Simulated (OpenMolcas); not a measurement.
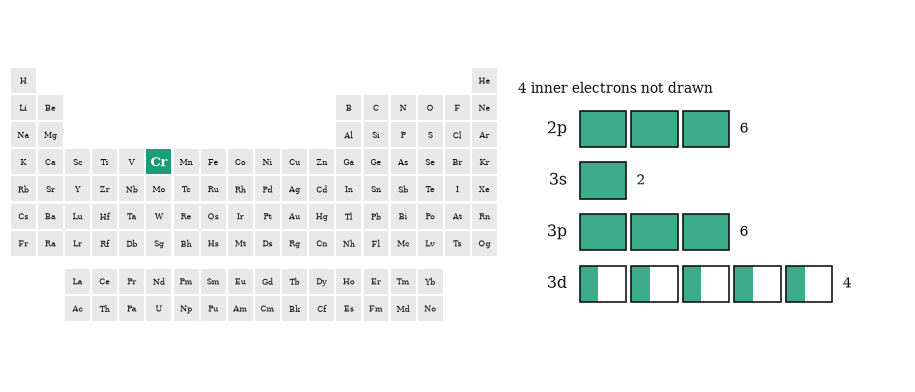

Figure 1. Left, the place of chromium in the periodic table; right, the outer shells of the leading configuration of the lowest level: a box for each of the 2l + 1 orbitals, shaded by the share of the shell that is filled, with the electron count at the right.

Run report: Cr²⁺, multiconfigurational calculation

Cr²⁺, among 3 point charges of −1 e at 1.95 Å, trigonal planar (D3h), whose field is part of the energies. Computed at this level: state-averaged SS-CASPT2, IPEA shift 0.25, imaginary shift 0.1 hartree, closed shells 3s 3p correlated, active space 4 electrons in the shell 3d, basis ANO-RCC-VDZP, DKH2 scalar Hamiltonian, spin-orbit coupling by RASSI with atomic mean-field integrals (OpenMolcas).

## Summary

```
                                 quantity                                                     value
                                  outcome  converged; degenerate states are split by up to 261 cm⁻¹
      energy of the lowest spin-free term                                       −1050.81385 hartree
    energy of the lowest spin-orbit level                                       −1050.81512 hartree
                CASPT2 correlation energy                                           −0.3029 hartree
largest spread among components of a term                                                260.7 cm⁻¹
                  lowest reference weight                                                     0.927
                                 hardware                                 1 CPU thread, shared host
                                wall time                                                     5.6 s
```

## Remarks

The components of ⁵E, which symmetry makes degenerate, are split by 261 cm⁻¹ in CASPT2, and those of 5 more by over 50 cm⁻¹. This is an artefact; the levels of such states rest on averages and are uncertain by about as much. To bear in mind: point charges lack covalency, field too small at true ligand charges; small active space favours high spin, ground spin may be wrong.

## Input
```
&GATEWAY
Coord
1

Cr 0.0 0.0 0.0
Basis=ANO-RCC-VDZP
Group=NoSym
NoMove
AngMom=0.0 0.0 0.0
AMFI
XField
3 Angstrom 0
1.950000 0.000000 0.000000 -1.000000
-0.975000 1.688750 0.000000 -1.000000
-0.975000 -1.688750 0.000000 -1.000000
&SEWARD
&RASSCF
FileOrb=start.orb
Symmetry=1
Spin=5
nActEl=4 0 0
Inactive=9
Ras2=5
CIRoot=5 5 1
SDav=5
CIMx=300
Iter=120 100
PrWF=0.3
OrbListing=Nothing
MaxOrb=0
>>> COPY $Project.JobIph JOB001
&RASSCF
FileOrb=start.orb
Symmetry=1
Spin=3
nActEl=4 0 0
Inactive=9
Ras2=5
CIRoot=45 45 1
SDav=45
CIMx=300
Iter=120 100
PrWF=0.3
OrbListing=Nothing
MaxOrb=0
>>> COPY $Project.JobIph JOB002
&RASSCF
FileOrb=start.orb
Symmetry=1
Spin=1
nActEl=4 0 0
Inactive=9
Ras2=5
CIRoot=50 50 1
SDav=50
CIMx=300
Iter=120 100
PrWF=0.3
OrbListing=Nothing
MaxOrb=0
>>> COPY $Project.JobIph JOB003
&RASSI
NrOfJobIphs=3 5 45 50
1 2 3 4 5
1 2 3 4 5 6 7 8 9 10 11 12 13 14 15 16 17 18 19 20 21 22 23 24 25 26 27
28 29 30 31 32 33 34 35 36 37 38 39 40 41 42 43 44 45
1 2 3 4 5 6 7 8 9 10 11 12 13 14 15 16 17 18 19 20 21 22 23 24 25 26 27
28 29 30 31 32 33 34 35 36 37 38 39 40 41 42 43 44 45 46 47 48 49 50
IphNames
JOB001
JOB002
JOB003
EJob
SpinOrbit
DIPRint=1.0
SOCoupling=1000.0
Subsets=2
Property=9
'ANGMOM' 1 'ANGMOM' 2 'ANGMOM' 3 'MLTPL  1' 1 'MLTPL  1' 2 'MLTPL  1' 3
'AMFI' 1 'AMFI' 2 'AMFI' 3
SOProperty=3
'ANGMOM' 1 'ANGMOM' 2 'ANGMOM' 3
>>> COPY JOB001 $Project.JobIph
&CASPT2
Multistate=5 1 2 3 4 5
NoMult
Frozen=5
IPEA=0.25
Imaginary=0.1
MaxIter=60
WThr=0.0 0.3 0.05
PrWF=0.5
NoMix
>>> COPY JOB002 $Project.JobIph
&CASPT2
Multistate=45 1 2 3 4 5 6 7 8 9 10 11 12 13 14 15 16 17 18 19 20 21 22
23 24 25 26 27 28 29 30 31 32 33 34 35 36 37 38 39 40 41 42 43 44 45
NoMult
Frozen=5
IPEA=0.25
Imaginary=0.1
MaxIter=60
WThr=0.0 0.3 0.05
PrWF=0.5
NoMix
>>> COPY JOB003 $Project.JobIph
&CASPT2
Multistate=50 1 2 3 4 5 6 7 8 9 10 11 12 13 14 15 16 17 18 19 20 21 22
23 24 25 26 27 28 29 30 31 32 33 34 35 36 37 38 39 40 41 42 43 44 45 46
47 48 49 50
NoMult
Frozen=5
IPEA=0.25
Imaginary=0.1
MaxIter=60
WThr=0.0 0.3 0.05
PrWF=0.5
NoMix
```

The file start.orb holds starting orbitals from an earlier step. A driver script formed the levels outside the program, from RASSI's spin-orbit matrix and the CASPT2 energies (for multi-state variants, the effective Hamiltonian), averaged over the components of each term or state. The log and the time are those of the CASPT2 step.

Run as:
```bash
OMP_NUM_THREADS=1 MOLCAS_MEM=1689 MOLCAS_PROJECT=a pymolcas a.inp > a.log  # once for each step of the input, in one work folder
```

## The program's output (extracts)
```
--- CASPT2 ---
Orbital specifications:
      -----------------------

      Symmetry species                           1
                                                 a
      Frozen orbitals                            5
      Inactive orbitals                          4
      Active orbitals                            5
      Secondary orbitals                        20
      Deleted orbitals                           0
      Number of basis functions                 34
Type of calculation                        SS-CASPT2
      Fock operator                              state-specific
      IPEA shift                                 0.25
      Real shift                                 0.00
      Imaginary shift                            0.10
      The input orbitals will be transformed to quasi-canonical
Reference energy:       -1050.5109807528
      E2 (Non-variational):      -0.3033135261
      Shift correction:          -0.0001500167
      E2 (Variational):          -0.3034635429
      Total energy:           -1050.8144442956
      Residual norm:              0.0000005687
      Reference weight:           0.94575
      Contributions to the CASPT2 correlation energy
      Active & Virtual Only:         -0.0448273686
      One Inactive Excited:          -0.1426288182
      Two Inactive Excited:          -0.1158573392
Reference energy:       -1050.5109807478
      E2 (Non-variational):      -0.3021352057
      Shift correction:          -0.0001403645
      E2 (Variational):          -0.3022755702
      Total energy:           -1050.8132563180
      Residual norm:              0.0000003642
      Reference weight:           0.94658
      Contributions to the CASPT2 correlation energy
      Active & Virtual Only:         -0.0440783192
      One Inactive Excited:          -0.1422353638
      Two Inactive Excited:          -0.1158215227
::    CASPT2 Root  1     Total energy:  -1050.81444430
::    CASPT2 Root  2     Total energy:  -1050.81325632
::    CASPT2 Root  3     Total energy:  -1050.78636725
::    CASPT2 Root  4     Total energy:  -1050.78636703
::    CASPT2 Root  5     Total energy:  -1050.77937816
--- CASPT2 ---
Orbital specifications:
      -----------------------

      Symmetry species                           1
                                                 a
      Frozen orbitals                            5
      Inactive orbitals                          4
      Active orbitals                            5
      Secondary orbitals                        20
      Deleted orbitals                           0
      Number of basis functions                 34
Type of calculation                        SS-CASPT2
      Fock operator                              state-specific
      IPEA shift                                 0.25
      Real shift                                 0.00
      Imaginary shift                            0.10
      The input orbitals will be transformed to quasi-canonical
Reference energy:       -1050.4177892621
      E2 (Non-variational):      -0.3135124432
      Shift correction:          -0.0002560340
      E2 (Variational):          -0.3137684772
      Total energy:           -1050.7315577393
      Residual norm:              0.0000005874
      Reference weight:           0.93961
      Contributions to the CASPT2 correlation energy
      Active & Virtual Only:         -0.0495390489
      One Inactive Excited:          -0.1501882308
      Two Inactive Excited:          -0.1137851635
Reference energy:       -1050.4177091643
      E2 (Non-variational):      -0.3135925069
      Shift correction:          -0.0002601421
      E2 (Variational):          -0.3138526491
      Total energy:           -1050.7315618134
      Residual norm:              0.0000006023
      Reference weight:           0.93948
      Contributions to the CASPT2 correlation energy
      Active & Virtual Only:         -0.0496157145
      One Inactive Excited:          -0.1501761254
      Two Inactive Excited:          -0.1138006670
::    CASPT2 Root  1     Total energy:  -1050.73155774
::    CASPT2 Root  2     Total energy:  -1050.73156181
::    CASPT2 Root  3     Total energy:  -1050.72845800
::    CASPT2 Root  4     Total energy:  -1050.72851118
::    CASPT2 Root  5     Total energy:  -1050.72998522
::    CASPT2 Root  6     Total energy:  -1050.72998592
::    CASPT2 Root  7     Total energy:  -1050.72962590
::    CASPT2 Root  8     Total energy:  -1050.72710764
::    CASPT2 Root  9     Total energy:  -1050.72707684
::    CASPT2 Root 10     Total energy:  -1050.72447854
::    CASPT2 Root 11     Total energy:  -1050.72445107
::    CASPT2 Root 12     Total energy:  -1050.72452643
::    CASPT2 Root 13     Total energy:  -1050.72050518
::    CASPT2 Root 14     Total energy:  -1050.72049153
::    CASPT2 Root 15     Total energy:  -1050.71766064
::    CASPT2 Root 16     Total energy:  -1050.71770814
::    CASPT2 Root 17     Total energy:  -1050.70623392
::    CASPT2 Root 18     Total energy:  -1050.70623330
::    CASPT2 Root 19     Total energy:  -1050.70864150
::    CASPT2 Root 20     Total energy:  -1050.70863097
::    CASPT2 Root 21     Total energy:  -1050.70921341
::    CASPT2 Root 22     Total energy:  -1050.70734265
::    CASPT2 Root 23     Total energy:  -1050.70413960
::    CASPT2 Root 24     Total energy:  -1050.70413818
::    CASPT2 Root 25     Total energy:  -1050.70111956
::    CASPT2 Root 26     Total energy:  -1050.70115823
::    CASPT2 Root 27     Total energy:  -1050.69010231
::    CASPT2 Root 28     Total energy:  -1050.68994945
::    CASPT2 Root 29     Total energy:  -1050.69066684
::    CASPT2 Root 30     Total energy:  -1050.69058477
--- CASPT2 ---
Orbital specifications:
      -----------------------

      Symmetry species                           1
                                                 a
      Frozen orbitals                            5
      Inactive orbitals                          4
      Active orbitals                            5
      Secondary orbitals                        20
      Deleted orbitals                           0
      Number of basis functions                 34
Type of calculation                        SS-CASPT2
      Fock operator                              state-specific
      IPEA shift                                 0.25
      Real shift                                 0.00
      Imaginary shift                            0.10
      The input orbitals will be transformed to quasi-canonical
Reference energy:       -1050.3797611253
      E2 (Non-variational):      -0.3129088163
      Shift correction:          -0.0001948990
      E2 (Variational):          -0.3131037152
      Total energy:           -1050.6928648405
      Residual norm:              0.0000001438
      Reference weight:           0.94157
      Contributions to the CASPT2 correlation energy
      Active & Virtual Only:         -0.0479874532
      One Inactive Excited:          -0.1549242281
      Two Inactive Excited:          -0.1099971349
Reference energy:       -1050.3785201946
      E2 (Non-variational):      -0.3136060238
      Shift correction:          -0.0002671828
      E2 (Variational):          -0.3138732066
      Total energy:           -1050.6923934012
      Residual norm:              0.0000001077
      Reference weight:           0.94102
      Contributions to the CASPT2 correlation energy
      Active & Virtual Only:         -0.0481376791
      One Inactive Excited:          -0.1552331352
      Two Inactive Excited:          -0.1102352095
::    CASPT2 Root  1     Total energy:  -1050.69286484
::    CASPT2 Root  2     Total energy:  -1050.69239340
::    CASPT2 Root  3     Total energy:  -1050.69238592
::    CASPT2 Root  4     Total energy:  -1050.68894520
::    CASPT2 Root  5     Total energy:  -1050.68905396
::    CASPT2 Root  6     Total energy:  -1050.68826162
::    CASPT2 Root  7     Total energy:  -1050.68830214
::    CASPT2 Root  8     Total energy:  -1050.69024165
::    CASPT2 Root  9     Total energy:  -1050.69021986
::    CASPT2 Root 10     Total energy:  -1050.68752025
::    CASPT2 Root 11     Total energy:  -1050.68336961
::    CASPT2 Root 12     Total energy:  -1050.68326485
::    CASPT2 Root 13     Total energy:  -1050.68332755
::    CASPT2 Root 14     Total energy:  -1050.68303521
::    CASPT2 Root 15     Total energy:  -1050.66628108
::    CASPT2 Root 16     Total energy:  -1050.66683514
::    CASPT2 Root 17     Total energy:  -1050.68577989
::    CASPT2 Root 18     Total energy:  -1050.68581542
::    CASPT2 Root 19     Total energy:  -1050.66781596
::    CASPT2 Root 20     Total energy:  -1050.66782041
::    CASPT2 Root 21     Total energy:  -1050.65862200
::    CASPT2 Root 22     Total energy:  -1050.65826202
::    CASPT2 Root 23     Total energy:  -1050.67254672
::    CASPT2 Root 24     Total energy:  -1050.65637703
::    CASPT2 Root 25     Total energy:  -1050.65638424
::    CASPT2 Root 26     Total energy:  -1050.65644355
::    CASPT2 Root 27     Total energy:  -1050.65647596
::    CASPT2 Root 28     Total energy:  -1050.64943773
::    CASPT2 Root 29     Total energy:  -1050.64358283
::    CASPT2 Root 30     Total energy:  -1050.63326560
```

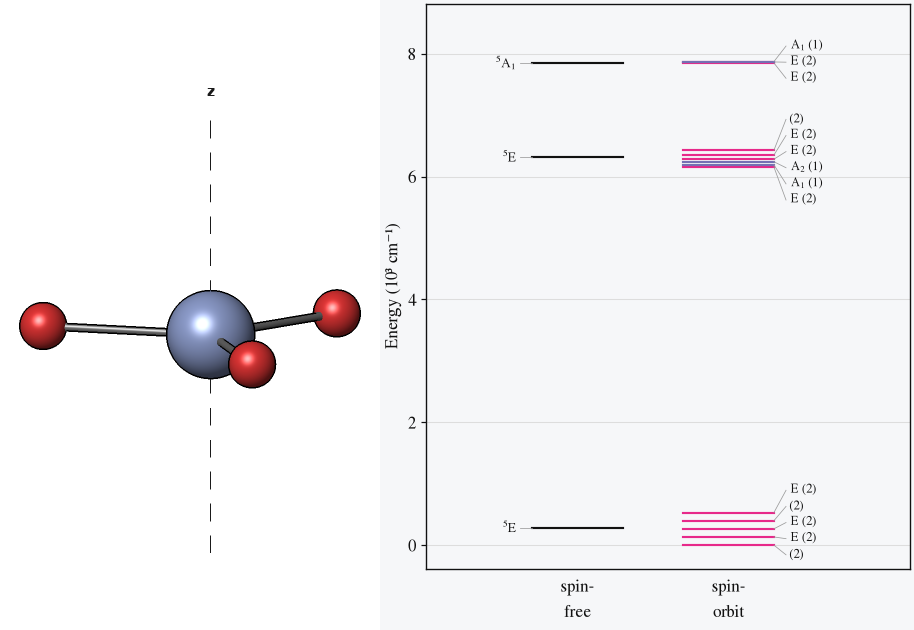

Figure 2. Cr²⁺ (3d⁴) among 3 point charges of −1 e at 1.95 Å, arranged as: trigonal planar (D3h), with its levels. Labels give the representation in O, Td, D4 or D3 as the site allows (double group for half-integer spin) where it could be assigned and, in brackets, the degeneracy; spin-free states, where drawn, share the zero of the spin-orbit levels. The ground level is doubly degenerate, 100 % from states of spin multiplicity 5. Its principal g values are 0.00, 0.00 and 4.02, easy-axis. The next level lies at 133 cm⁻¹ (E). The lowest spin-free state is ⁵E, from the free-ion D term; of the same spin there follow at 6,030 cm⁻¹ (⁵E) and 7,570 cm⁻¹ (⁵A₁) above it.

Time and hardware: the OpenMolcas run behind this took 5.6 s (wall time) on one thread (processor not recorded).
